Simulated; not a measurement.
# Single-point calculation of AlGaAs2

System: AlGaAs2 (4 atoms in the cell).
Method: DFT PBE, scalar-relativistic, plane waves, PAW; levels and slopes on a dense k mesh at the converged density, no spin polarisation.

The structure derives from a Materials Project entry. Figures and captions count atoms from 1; the log counts them from 0 in places.

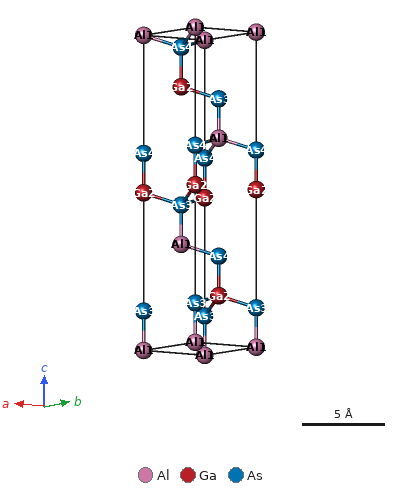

**Figure 1.** The structure (ball-and-stick view of the cell 3 times as large as that of the calculation, set on its symmetry axes, seen at an oblique angle; atoms are numbered from 1 in the order of the input).

## The input
```yaml
crystal:
  lattice:
    - [2.00566143, 1.15796917, 6.54587831]
    - [-2.00566143, 1.15796917, 6.54587831]
    - [0.0, -2.31593834, 6.54587831]
  atoms:
    - { symbol: Al, position: [0.00024112, 0.00024112, 0.00024112] }
    - { symbol: Ga, position: [0.49987105, 0.49987105, 0.49987105] }
    - { symbol: As, position: [0.87515576, 0.87515576, 0.87515576] }
    - { symbol: As, position: [0.37473107, 0.37473107, 0.37473107] }
basis:
  ecutwfc: 420
kpoints:
  mp_grid: { grid: [12, 12, 12] }
hamiltonian:
  xc: pbe
scf:
  occupations: { method: gaussian, width: 0.05 }
output:
  forces: true
  eigenvalues: true
  eigenstates:
    nscf_kmesh: { grid: [18, 18, 18] }
    top_band: c6
    de_dk: true
    localisation: true
  stress: true
checkpoint:
  write: ck
  compress: false
  write_wavefunctions: false
  write_every: 100000
```

Machine: 2 threads of Intel Xeon (Granite Rapids), 32 GiB of memory available, shared host.

Run as:
```bash
dft run input.yaml --threads 2 --pin off --max-ram 5120MiB --backend cpu --events-out ev --progress --plain --runs-dir out
```

## Log
```
basis.fft_grid_basis auto: the FFT boxes are laid along the combinations [[1, 0, -1], [0, 1, -1], [0, 0, 1]] of the cell's own vectors, 4.011, 4.011 and 6.943 Å long. The dense box has 27×27×48 points. Along the cell's own vectors, as sized, it would have 48×48×48, 3.16 times as many. Of the 6 symmetry operations that the crystal satisfies within crystal.symmetry.tolerance (time reversal apart; of a slab, those that keep its plane) the dense box along the cell's own vectors carries 6, and the one as laid loses 4 of those. basis.fft_grid_basis: typed keeps the cell's own vectors: state it where this run's energies or levels are differenced outside the engine with another run's, or held beside a run that keeps those vectors.
Engine: dft, x86_64-unknown-linux-gnu
Pseudopotentials: kind: paw
Pseudopotential: Al, paw, valence charge 3, recommended cutoff 420 eV (normal), Al.paw
Pseudopotential: Ga, paw, valence charge 13, recommended cutoff 420 eV (normal), Ga.paw
Pseudopotential: As, paw, valence charge 15, recommended cutoff 420 eV (normal), As.paw
Functional definition: PBE
  parameter kappa = 0.804
  parameter beta = 0.06672455060314922
  exchange = pbe_x(kappa = kappa, mu = beta*pi^2/3)
  correlation = pbe_c(beta = beta)
Crystal: 4 atoms, lattice volume = 91.217 Å³
Basis set: ecut = 420 eV, 1779 PW (Γ), FFT grids on a1−a3, a2−a3, a3, exchange–correlation on 54×54×96 points (8 copies of the dense FFT grid, shifted against one another)
Bands: 28, of which v1, the nominal top of the filled ones, is band 23 counted from 1 (22 counted from 0)
Symmetry: 6 space group operations
Space group: R3m (ITA 160), of the structure as read, at distance tolerance 4.5e-5 Å
k-points: 189 of 1728 (time reversal used)
Non-local potential: Al, projectors of the file, l = 0: 2, l = 1: 2, l = 2: 1
Non-local potential: Ga, projectors of the file, l = 0: 2, l = 1: 2, l = 2: 3, l = 3: 1
Non-local potential: As, projectors of the file, l = 0: 2, l = 1: 2, l = 2: 3, l = 3: 1
PAW form: soft (Blöchl's): semilocal exchange-correlation on the pseudo side does not see the compensation charge
PAW one-centre angular grid: Al, 110 points (default); XC on 64 Gauss nodes
PAW one-centre angular grid: Ga, 590 points (default); XC on 64 Gauss nodes
PAW one-centre angular grid: As, 590 points (default); XC on 64 Gauss nodes
Initial density: superposition of atomic densities (neutral atoms: chi_scale 0, normalization atom), corrected by the library's trained network
Initial wavefunctions: pseudopotential atomic-orbital guess
Functional: x = pbe(κ = 0.804, μ = 0.2195149727645171), c = pbe(β = 0.06672455060314922)
SCF iter   1: F=—  HF=-14034.444506 eV  |F-HF|=—  |Δ(HF+E_count)|=         —  Δρ=1.76e-3  dr2=5.58e-3  ethr=1.77e-3  ⟨swp⟩=6.2  Hψ=23149  notcnv=0
preconditioner: auto → Resta (q_TF=auto, 2.434 Å⁻¹)  ε∞=3.5  [insulator: Δε(μ)=0.865 eV  Ē_g=12.555 eV  σ=0.050 eV  W_gap=1.00  n_scr=28 (ndim 8)  ℏωp=19.8 eV  f_vac=0.039  D(μ)=0.00/eV (n_scr^D=0)  ε∞_Penn≈3.5]
SCF iter   2: F=—  HF=-14034.442317 eV  |F-HF|=—  |Δ(HF+E_count)|=   2.19e-3  Δρ=9.44e-4  dr2=1.35e-3  ethr=1.21e-5  ⟨swp⟩=2.0  Hψ=8079  notcnv=0  defer=2
SCF iter   3: F=—  HF=-14034.442232 eV  |F-HF|=—  |Δ(HF+E_count)|=   8.43e-5  Δρ=5.37e-4  dr2=2.63e-4  ethr=2.94e-6  ⟨swp⟩=2.0  Hψ=7560  notcnv=0  defer=7
SCF iter   4: F=—  HF=-14034.442102 eV  |F-HF|=—  |Δ(HF+E_count)|=   1.30e-4  Δρ=1.91e-4  dr2=4.33e-5  ethr=5.72e-7  ⟨swp⟩=2.0  Hψ=7560  notcnv=0  defer=9
SCF iter   5: F=—  HF=-14034.442121 eV  |F-HF|=—  |Δ(HF+E_count)|=   1.87e-5  Δρ=6.37e-5  dr2=3.70e-6  ethr=9.41e-8  ⟨swp⟩=2.0  Hψ=9450  notcnv=0  defer=9
SCF iter   6: F=—  HF=-14034.442122 eV  |F-HF|=—  |Δ(HF+E_count)|=   1.61e-6  Δρ=2.04e-5  dr2=4.79e-7  ethr=8.04e-9  ⟨swp⟩=2.0  Hψ=9452  notcnv=0  defer=11
SCF iter   7: F=—  HF=-14034.442122 eV  |F-HF|=—  |Δ(HF+E_count)|=   3.15e-7  Δρ=8.17e-6  dr2=4.31e-8  ethr=1.04e-9  ⟨swp⟩=2.0  Hψ=9452  notcnv=0  defer=12
SCF iter   8: F=—  HF=-14034.442122 eV  |F-HF|=—  |Δ(HF+E_count)|=   1.37e-7  Δρ=9.57e-7  dr2=8.09e-10  ethr=9.36e-11  ⟨swp⟩=2.9  Hψ=9428  notcnv=0  defer=12
SCF iter   9: F=—  HF=-14034.442122 eV  |F-HF|=—  |Δ(HF+E_count)|=   1.44e-9  Δρ=4.80e-7  dr2=1.93e-10  ethr=1.76e-12  ⟨swp⟩=2.0  Hψ=9451  notcnv=0  defer=12
SCF iter  10: F=—  HF=-14034.442122 eV  |F-HF|=—  |Δ(HF+E_count)|=  2.29e-10  Δρ=1.46e-7  dr2=1.98e-11  ethr=1.00e-12  ⟨swp⟩=2.0  Hψ=8506  notcnv=0  defer=12
SCF iter  11: F=-14034.442122 eV  HF=-14034.442122 eV  |F-HF|=5.46e-12  |Δ(HF+E_count)|=  5.09e-11  Δρ=3.41e-8  dr2=2.14e-12  ethr=1.00e-12  ⟨swp⟩=8.6  Hψ=26850  notcnv=0
SCF 1 converged in 11 iterations: F = -14034.442122 eV  dr2 = 2.14e-12
  greatest PAW one-centre occupation: 0.999 electrons in one spin orbital (limit 2), on the As atom at site 2 (counted from 0), in its partial waves of l = 2
```

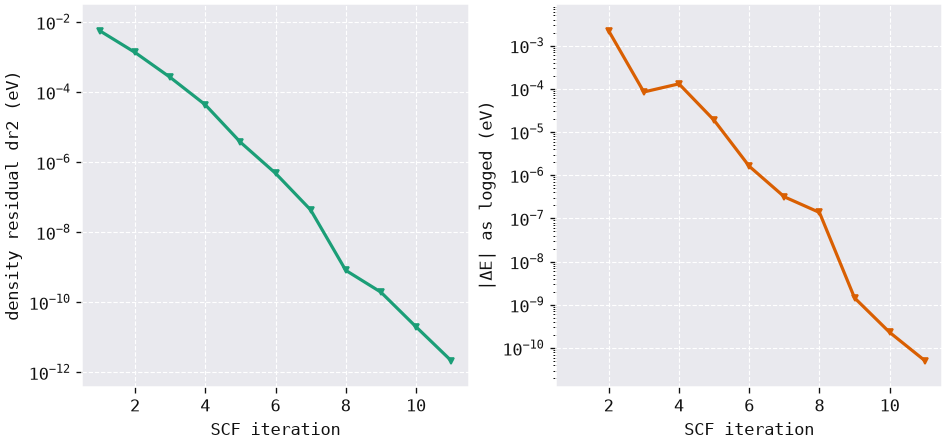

**Figure 2.** Convergence of the self-consistent field: density residual dr2 and size of the energy change against the SCF iteration. The residual falls at every step.

```
NSCF: frozen V_eff on 580 k-points
SCF converged after 11 iterations
Free energy (F): -14034.442122 eV
Harris-Foulkes:  -14034.442122 eV  (|F-HF|=5.46e-12)
Internal energy: -14034.442122 eV  (E = F + TS)
E sigma→0 (E₀):  -14034.442122 eV
Fermi energy:    7.631079 eV
--- Per-component energies (eV) ---
  E_band       = -589.148472
  E_kinetic    = 345.840537
  E_local      = -6395.127650  (includes V_loc(G=0)·N_el)
  E_nonlocal   = -905.590468
  E_hartree    = 3281.824481
  E_xc         = -267.358300
  E_vxc        = -245.653755  (∫ρ·V_xc dr)
  E_paw        = -6127.516617  (= ΣΔE_a)
  E_vpaw       = 47.734043  (= ΣTr[D̂ρ^β])
  E_aug_tail   = -0.000124  (compensation charges beyond the density's cutoff)
  E_ewald      = -3966.513981
  E_smearing   = -0.000000  (= −TS)
  E_closure    = -0.000000  (closes the sum)
  Σ components = -14034.442122   (vs F -14034.442122, Δ=0.00e0)
--- Forces (eV/Å), atoms counted from 1 ---
  atom   1  Al    -0.00000000     0.00000000     0.00160987
  atom   2  Ga     0.00000000    -0.00000000     0.00066056
  atom   3  As     0.00000000    -0.00000000     0.03966226
  atom   4  As     0.00000000     0.00000000    -0.04193438
  max |Σ_I F_I| component: 1.69e-6 eV/Å
--- Stress (GPa, compression-positive) ---
        2.378175       0.000000       0.000000
        0.000000       2.378175      -0.000000
        0.000000      -0.000000       2.434479
  P = ⅓ Tr σ = 2.3969 GPa (23.969 kbar)
--- Band table (eV; the first three rows and the last of 189) ---
  k-point 0: bands = ["-27.6526", "-27.6526", "-27.6287", "-27.6276", "-27.6276", "-27.5071", "-27.4948", "-27.4948", "-27.4768", "-27.4768", "-7.4210", "-7.3717", "-7.3717", "-7.3075", "-7.3075", "-5.0801", "-3.4870", "1.1170", "6.1845", "6.1845", "7.1637", "7.1871", "7.1871", "8.0731", "9.1017", "11.1890", "11.1890", "11.1929"]
  k-point 1: bands = ["-27.6526", "-27.6525", "-27.6287", "-27.6277", "-27.6276", "-27.5071", "-27.4948", "-27.4948", "-27.4768", "-27.4767", "-7.4212", "-7.3738", "-7.3699", "-7.3084", "-7.3074", "-5.0113", "-3.4441", "1.1679", "5.6186", "6.0967", "6.3226", "7.0163", "7.0551", "8.8312", "9.6086", "11.0513", "11.4377", "11.4410"]
  k-point 2: bands = ["-27.6526", "-27.6522", "-27.6286", "-27.6277", "-27.6276", "-27.5069", "-27.4949", "-27.4948", "-27.4768", "-27.4765", "-7.4234", "-7.3776", "-7.3651", "-7.3109", "-7.3068", "-4.8095", "-3.3249", "1.2994", "4.6255", "5.1275", "5.8827", "6.6216", "6.7129", "9.5761", "10.2005", "10.8361", "11.8075", "12.0371"]
  k-point 188: bands = ["-27.6526", "-27.6526", "-27.6287", "-27.6276", "-27.6276", "-27.5071", "-27.4948", "-27.4948", "-27.4768", "-27.4768", "-7.4225", "-7.3717", "-7.3717", "-7.3075", "-7.3075", "-4.5938", "-4.2854", "3.1355", "3.7572", "6.4579", "6.4579", "6.7469", "6.7469", "8.8248", "9.5371", "11.8422", "11.8422", "12.0033"]
--- Fermi surface from the table of eigenstates not read: on its mesh, or on one of the eight of every second point, the electrons fill whole bands (an insulator's do; a metal wants a denser output.eigenstates.nscf_kmesh) ---
```

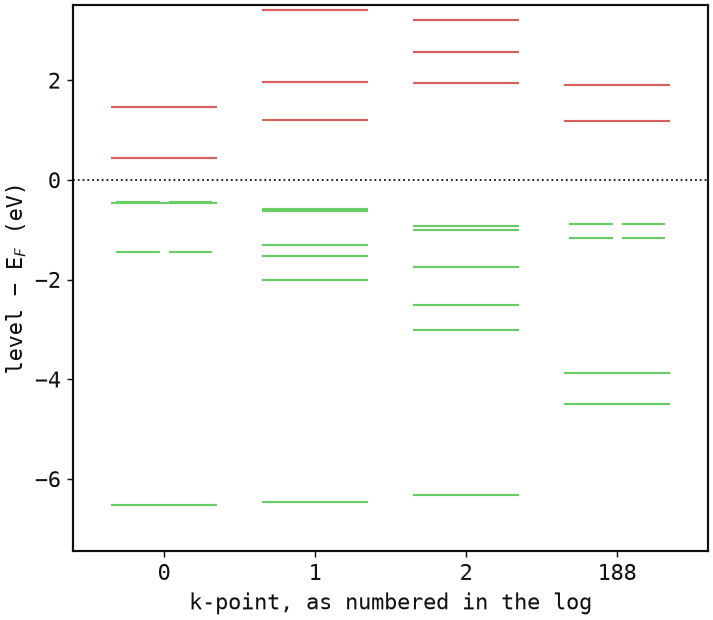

**Figure 3.** Kohn–Sham levels near the Fermi level (dotted) at the few k-points that the log prints; levels within 0.02 eV of each other stand side by side. Among these points the highest filled and lowest empty levels are 0.89 eV apart, which is the gap on the mesh.

## Key numbers

- outcome: converged
- space group (tolerance 0.01 Å): R3m (160)
- electrons treated: 46
- free energy: −14034.4421 eV
- Fermi energy: 7.631 eV
- gap on the k-point mesh: 0.89 eV
- pressure: 2.40 GPa
- largest force (length of the vector): 0.042 eV/Å
- wall time: 40 s (CPU time 79 s)
- peak memory: 0.99 GiB
